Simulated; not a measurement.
**Ti2O: geometry relaxation (part 1 of 2)**

The run: geometry relaxation of Ti2O (P-3m1, 3 atoms in the cell). Method and program: DFT r2SCAN, scalar-relativistic, plane waves, PAW, no spin polarisation.

The structure derives from an entry of the Crystallography Open Database. It belongs to a series of runs on one base structure; here: dispersion relaxed: none.

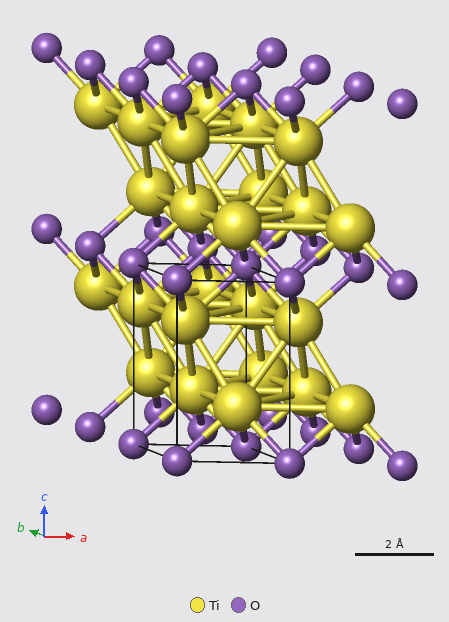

*The input geometry (ball-and-stick view of the cell of the calculation, repeated 2 × 3 × 2, seen slightly off an axis). An atom can appear more than once, as a periodic image.*

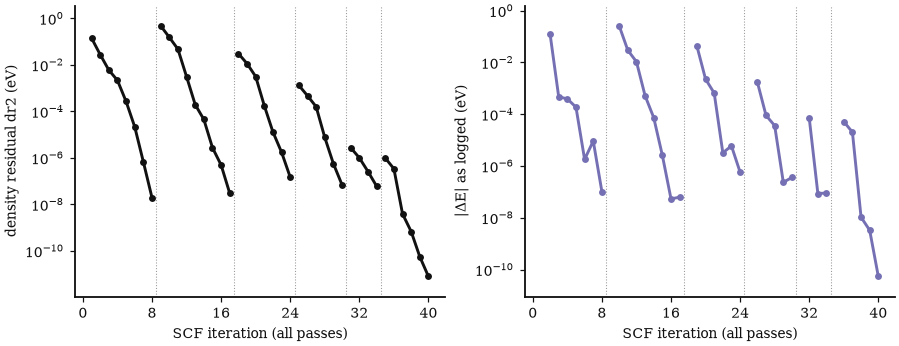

*Convergence of the self-consistent field: density residual dr2 and size of the energy change against the SCF iteration. The dotted lines part the SCF passes of the relaxation: geometry steps, rejected trials and re-solves on a re-selected basis.*

The 6 passes take 4 to 9 iterations each, 40 in all.

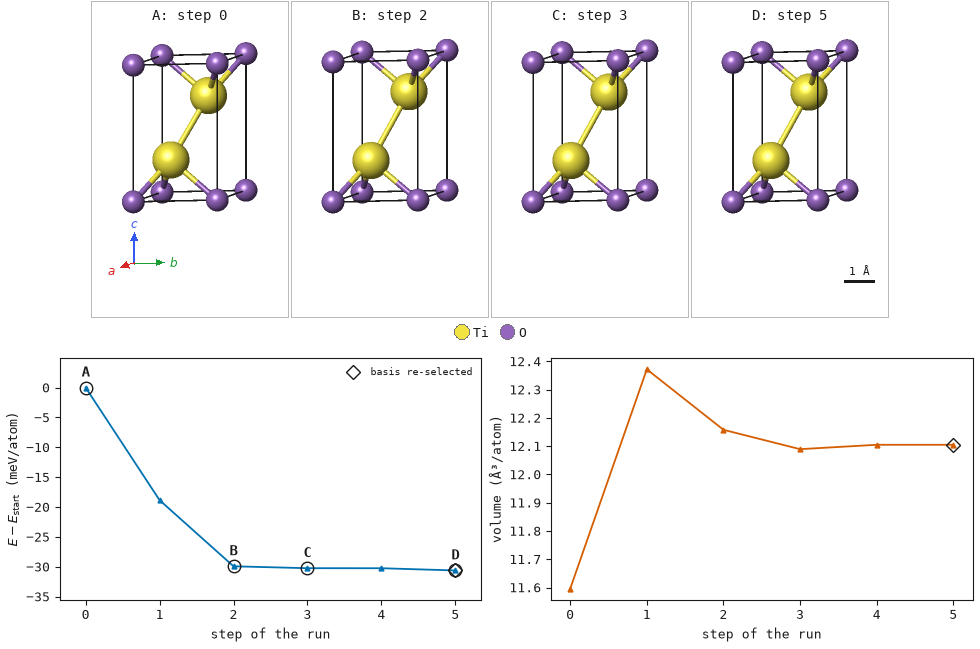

*Frames of the relaxation (ball-and-stick view of the cell of the calculation, seen slightly off an axis) above the curves, on which the letters mark them (the first geometry is step 0 here and step 1 in the log).*

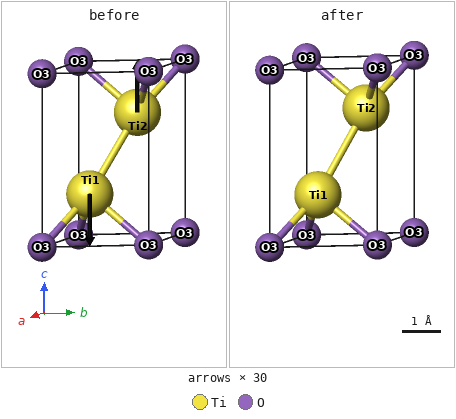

*Before (left) and after (right) the relaxation, at one scale (ball-and-stick view of the cell of the calculation, seen slightly off an axis). The black arrows give the displacements (without the part carried along by the change of the cell), magnified 30 times.*

The largest moves relative to the cell, 0.047 Å, are those of Ti1 and Ti2. O stays in place. The volume changes by +4.4 %, with a = b 2.919 → 2.952 Å (+1.1 %), c 4.713 → 4.813 Å (+2.1 %). Among the contacts that change: Ti1–Ti2 2.682 → 2.802 Å, Ti1–Ti1 2.919 → 2.952 Å. The space group stays P-3m1 (No. 164). After 4 geometry steps the energy has fallen by 30.2 meV per atom. The largest force component goes from 1 to 0.00062 eV/Å. The pressure goes from 9.02 to 0.00 GPa. A last SCF at the same geometry on a re-selected plane-wave basis shifts the energy by −0.4 meV per atom. (Atoms are counted from 1 in the order of the input.)

The input that produced these results follows, with the program's output.

**Input file**
```yaml
crystal:
  lattice:
    - [2.9193980238, 0.0, 0.0]
    - [-1.4596990119, 2.5282728524, 0.0]
    - [0.0, 0.0, 4.713]
  atoms:
    - { symbol: Ti, position: [0.6666666667, 0.3333333333, 0.27874] }
    - { symbol: Ti, position: [0.3333333333, 0.6666666667, 0.72126] }
    - { symbol: O, position: [0.0, 0.0, 0.0] }
basis:
  ecutwfc: 500
kpoints:
  mp_grid: { grid: [18, 18, 10] }
hamiltonian:
  xc: r2scan
scf:
  occupations: { method: gaussian, width: 0.1 }
output:
  forces: true
  stress: true
  eigenvalues: true
relax:
  adjacent_minimum: "off"
  f_tol: 0.01
  max_steps: 60
  cell: { stress_tol: 0.05 }
```

Run as:
```bash
dft run input.yaml --threads 1 --pin off --max-ram 2560MiB --backend cpu --events-out ev --progress --plain --runs-dir out
```

**Log**
```
Engine: dft, x86_64-unknown-linux-gnu
Pseudopotentials: kind: paw
Pseudopotential: Ti, paw, valence charge 12, recommended cutoff 500 eV (meta_gga), Ti.paw
Pseudopotential: O, paw, valence charge 6, recommended cutoff 500 eV (meta_gga), O.paw
Functional definition: r2SCAN
  parameter k0 = 0.174
  parameter k1 = 0.065
  parameter a1 = 4.9479
  exchange = r2scan_x(k0 = k0, k1 = k1, a1 = a1)
  correlation = r2scan_c
Crystal: 3 atoms, lattice volume = 34.787 Å³
Basis set: ecut = 500 eV, 881 PW (Γ), exchange–correlation on 96×96×144 points (64 copies of the dense FFT grid, shifted against one another)
Bands: 19, of which v1, the nominal top of the filled ones, is band 15 counted from 1 (14 counted from 0)
Symmetry: 12 space group operations
Space group: P-3m1 (ITA 164), of the structure as read, at distance tolerance 3.3e-5 Å
k-points: 330 of 3240
Non-local potential: Ti, projectors of the file, l = 0: 3, l = 1: 2, l = 2: 3, l = 3: 1
Non-local potential: O, projectors of the file, l = 0: 2, l = 1: 2, l = 2: 1
PAW form: soft (Blöchl's): semilocal exchange-correlation on the pseudo side does not see the compensation charge
PAW frozen core: Ti, regenerated for the run's functional (the file was generated under x = pbe(κ = 0.804, μ = 0.2195149727645171), c = pbe(β = 0.06672455060314922))
PAW frozen core: O, regenerated for the run's functional (the file was generated under x = pbe(κ = 0.804, μ = 0.2195149727645171), c = pbe(β = 0.06672455060314922))
PAW one-centre angular grid: Ti, 590 points (default); XC on 160 Gauss nodes
PAW one-centre angular grid: O, 302 points (default); XC on 160 Gauss nodes
Initial density: superposition of atomic densities (neutral atoms: chi_scale 0, normalization atom), corrected by the library's trained network
Initial wavefunctions: pseudopotential atomic-orbital guess
Functional: x = r2scan, c = r2scan; τ floored in thin density (d = 2e-4 eV/Å³)
SCF iter   1: F=—  HF=-5580.480939 eV  |F-HF|=—  |Δ(HF+E_count)|=         —  Δρ=2.06e-2  dr2=1.42e-1  dr2_τ=1.09e-1  ethr=1.77e-3  ⟨swp⟩=4.2  Hψ=23718  notcnv=0
preconditioner: auto → none  [metal: Δε(μ)=0.006 eV  Ē_g=8.880 eV  σ=0.100 eV  W_gap=0.03  n_scr=8 (ndim 8)  ℏωp=23.6 eV  f_vac=0.000  D(μ)=0.76/eV (n_scr^D=2)  sad-step TF]
SCF iter   2: F=—  HF=-5580.606584 eV  |F-HF|=—  |Δ(HF+E_count)|=   1.26e-1  Δρ=8.76e-3  dr2=2.76e-2  dr2_τ=2.09e-3  ethr=4.73e-4  ⟨swp⟩=2.0  Hψ=12539  notcnv=0  defer=1
SCF iter   3: F=—  HF=-5580.607053 eV  |F-HF|=—  |Δ(HF+E_count)|=   4.68e-4  Δρ=3.50e-3  dr2=5.96e-3  dr2_τ=4.22e-4  ethr=9.20e-5  ⟨swp⟩=2.0  Hψ=10877  notcnv=0  defer=1
SCF iter   4: F=—  HF=-5580.606661 eV  |F-HF|=—  |Δ(HF+E_count)|=   3.91e-4  Δρ=2.64e-3  dr2=2.15e-3  dr2_τ=2.49e-4  ethr=1.99e-5  ⟨swp⟩=2.0  Hψ=9697  notcnv=0  defer=1
SCF iter   5: F=—  HF=-5580.606476 eV  |F-HF|=—  |Δ(HF+E_count)|=   1.86e-4  Δρ=8.14e-4  dr2=2.66e-4  dr2_τ=1.77e-5  ethr=7.18e-6  ⟨swp⟩=1.3  Hψ=9009  notcnv=0
SCF iter   6: F=—  HF=-5580.606474 eV  |F-HF|=—  |Δ(HF+E_count)|=   1.79e-6  Δρ=2.73e-4  dr2=2.15e-5  dr2_τ=1.13e-6  ethr=8.88e-7  ⟨swp⟩=2.2  Hψ=8538  notcnv=0
SCF iter   7: F=—  HF=-5580.606483 eV  |F-HF|=—  |Δ(HF+E_count)|=   9.20e-6  Δρ=4.15e-5  dr2=6.68e-7  dr2_τ=6.09e-8  ethr=7.18e-8  ⟨swp⟩=2.4  Hψ=9928  notcnv=0
SCF iter   8: F=-5580.606483 eV  HF=-5580.606483 eV  |F-HF|=1.14e-8  |Δ(HF+E_count)|=   1.02e-7  Δρ=6.80e-6  dr2=1.92e-8  dr2_τ=7.25e-10  ethr=3.33e-10  ⟨swp⟩=5.6  Hψ=25795  notcnv=0
SCF 1 converged in 8 iterations: F = -5580.606483 eV  dr2 = 1.92e-8
  greatest PAW one-centre occupation: 1.002 electrons in one spin orbital (limit 2), on the Ti atom at site 1 (counted from 0), in its partial waves of l = 1
relax step   1: F+E_penalty+E_count = -5580.60648301 eV  Δ(F+E_penalty+E_count) = +0.000e0 eV  max|allowed force component| = 1.049e0 eV/Å  Δτ_max = 0.0000 Å  P = +9.019 GPa  Ω = 34.787 Å³  (8 SCF iters, dr2 threshold 1.00e-7 eV, accepted)
Crystal: 3 atoms, lattice volume = 37.116 Å³
Basis set: ecut = 500 eV, 965 PW (Γ), exchange–correlation on 96×96×144 points (64 copies of the dense FFT grid, shifted against one another)
Initial density: handed on by an earlier stage of this run
Initial wavefunctions: those handed on with the density
iter 1 solved again at ethr=1.58e-3 eV; its pass at ethr=3.10e-3 eV (dr2=4.75e-1 eV) is discarded
SCF iter   1: F=—  HF=-5580.444113 eV  |F-HF|=—  |Δ(HF+E_count)|=         —  Δρ=2.02e-2  dr2=4.79e-1  dr2_τ=7.68e-1  ethr=1.58e-3  ⟨swp⟩=1.0  Hψ=42854  notcnv=0
preconditioner: auto → Kerker (q_TF=auto, 2.633 Å⁻¹)  [metal: Δε(μ)=0.004 eV  Ē_g=6.151 eV  σ=0.100 eV  W_gap=0.02  n_scr=10 (ndim 8)  ℏωp=21.1 eV  f_vac=0.000  D(μ)=1.16/eV (n_scr^D=2)]
SCF iter   2: F=—  HF=-5580.703636 eV  |F-HF|=—  |Δ(HF+E_count)|=   2.60e-1  Δρ=1.08e-2  dr2=1.53e-1  dr2_τ=2.72e-3  ethr=1.58e-3  ⟨swp⟩=2.5  Hψ=10161  notcnv=0
SCF iter   3: F=—  HF=-5580.674112 eV  |F-HF|=—  |Δ(HF+E_count)|=   2.95e-2  Δρ=6.14e-3  dr2=4.73e-2  dr2_τ=2.18e-3  ethr=5.11e-4  ⟨swp⟩=2.0  Hψ=10186  notcnv=0
SCF iter   4: F=—  HF=-5580.663496 eV  |F-HF|=—  |Δ(HF+E_count)|=   1.06e-2  Δρ=2.38e-3  dr2=3.09e-3  dr2_τ=1.34e-4  ethr=1.58e-4  ⟨swp⟩=2.0  Hψ=8767  notcnv=0
SCF iter   5: F=—  HF=-5580.662979 eV  |F-HF|=—  |Δ(HF+E_count)|=   5.16e-4  Δρ=8.04e-4  dr2=1.94e-4  dr2_τ=3.12e-5  ethr=1.03e-5  ⟨swp⟩=2.6  Hψ=10458  notcnv=0
SCF iter   6: F=—  HF=-5580.663053 eV  |F-HF|=—  |Δ(HF+E_count)|=   7.34e-5  Δρ=3.20e-4  dr2=4.48e-5  dr2_τ=1.87e-6  ethr=6.47e-7  ⟨swp⟩=2.9  Hψ=10918  notcnv=0
SCF iter   7: F=—  HF=-5580.663055 eV  |F-HF|=—  |Δ(HF+E_count)|=   2.56e-6  Δρ=7.89e-5  dr2=2.72e-6  dr2_τ=1.16e-7  ethr=1.49e-7  ⟨swp⟩=2.0  Hψ=7950  notcnv=0
SCF iter   8: F=—  HF=-5580.663055 eV  |F-HF|=—  |Δ(HF+E_count)|=   5.36e-8  Δρ=3.10e-5  dr2=4.91e-7  dr2_τ=8.05e-9  ethr=9.06e-9  ⟨swp⟩=2.9  Hψ=10601  notcnv=0
SCF iter   9: F=-5580.663055 eV  HF=-5580.663055 eV  |F-HF|=1.14e-8  |Δ(HF+E_count)|=   6.21e-8  Δρ=7.57e-6  dr2=2.97e-8  dr2_τ=4.99e-10  ethr=1.00e-9  ⟨swp⟩=4.6  Hψ=20826  notcnv=0
the search or the solves at the SCF's close seem to have found levels that the self-consistency loop had missed (the run counts 1). By its estimate they hold under 1e-12 electrons; where the run keeps them, the occupations were computed again with them
SCF 2 converged in 9 iterations: F = -5580.663055 eV  dr2 = 2.97e-8
  greatest PAW one-centre occupation: 1.001 electrons in one spin orbital (limit 2), on the Ti atom at site 1 (counted from 0), in its partial waves of l = 1
relax step   2: F+E_penalty+E_count = -5580.66305520 eV  Δ(F+E_penalty+E_count) = -5.657e-2 eV  max|allowed force component| = 4.421e-1 eV/Å  Δτ_max = 0.0694 Å  P = -3.649 GPa  Ω = 37.116 Å³  energy of the carried Pulay correction = -1.641e-3 eV  (9 SCF iters, dr2 threshold 3.00e-7 eV, accepted)
Crystal: 3 atoms, lattice volume = 36.474 Å³
Basis set: ecut = 500 eV, 941 PW (Γ), exchange–correlation on 96×96×144 points (64 copies of the dense FFT grid, shifted against one another)
iter 1 solved again at ethr=9.81e-5 eV; its pass at ethr=3.10e-3 eV (dr2=2.94e-2 eV) is discarded
SCF iter   1: F=—  HF=-5580.656574 eV  |F-HF|=—  |Δ(HF+E_count)|=         —  Δρ=5.82e-3  dr2=3.06e-2  dr2_τ=6.11e-2  ethr=9.81e-5  ⟨swp⟩=1.0  Hψ=41328  notcnv=0
preconditioner: auto → Kerker (q_TF=auto, 2.641 Å⁻¹)  [metal: Δε(μ)=0.012 eV  Ē_g=8.530 eV  σ=0.100 eV  W_gap=0.07  n_scr=10 (ndim 8)  ℏωp=23.0 eV  f_vac=0.000  D(μ)=0.98/eV (n_scr^D=2)]
SCF iter   2: F=—  HF=-5580.699167 eV  |F-HF|=—  |Δ(HF+E_count)|=   4.26e-2  Δρ=3.05e-3  dr2=1.13e-2  dr2_τ=2.08e-4  ethr=9.81e-5  ⟨swp⟩=2.1  Hψ=10895  notcnv=0
SCF iter   3: F=—  HF=-5580.696906 eV  |F-HF|=—  |Δ(HF+E_count)|=   2.26e-3  Δρ=1.78e-3  dr2=3.14e-3  dr2_τ=1.89e-4  ethr=3.78e-5  ⟨swp⟩=2.0  Hψ=7258  notcnv=0
SCF iter   4: F=—  HF=-5580.696253 eV  |F-HF|=—  |Δ(HF+E_count)|=   6.53e-4  Δρ=6.41e-4  dr2=1.74e-4  dr2_τ=1.42e-5  ethr=1.05e-5  ⟨swp⟩=2.0  Hψ=7988  notcnv=0
SCF iter   5: F=—  HF=-5580.696249 eV  |F-HF|=—  |Δ(HF+E_count)|=   3.23e-6  Δρ=2.07e-4  dr2=1.29e-5  dr2_τ=1.69e-6  ethr=5.80e-7  ⟨swp⟩=2.7  Hψ=10489  notcnv=0
SCF iter   6: F=—  HF=-5580.696255 eV  |F-HF|=—  |Δ(HF+E_count)|=   5.92e-6  Δρ=7.75e-5  dr2=1.73e-6  dr2_τ=1.63e-7  ethr=4.30e-8  ⟨swp⟩=2.2  Hψ=8981  notcnv=0
SCF iter   7: F=-5580.696256 eV  HF=-5580.696256 eV  |F-HF|=4.87e-9  |Δ(HF+E_count)|=   5.74e-7  Δρ=2.20e-5  dr2=1.47e-7  dr2_τ=7.32e-9  ethr=1.00e-9  ⟨swp⟩=5.6  Hψ=26229  notcnv=0
SCF 3 converged in 7 iterations: F = -5580.696256 eV  dr2 = 1.47e-7
relax step   3: F+E_penalty+E_count = -5580.69625582 eV  Δ(F+E_penalty+E_count) = -3.320e-2 eV  max|allowed force component| = 7.211e-2 eV/Å  Δτ_max = 0.0193 Å  P = -0.813 GPa  Ω = 36.474 Å³  energy of the carried Pulay correction = -1.199e-3 eV  (7 SCF iters, dr2 threshold 3.00e-7 eV, accepted)
```

The r2SCAN cell relaxation behind this (3 atoms in its input) took 2.8 min of wall time on one thread of Intel Xeon Platinum 8259CL (Skylake/Cascade Lake), with a peak memory of 0.7 GiB. The host was shared, and the program was a development build.
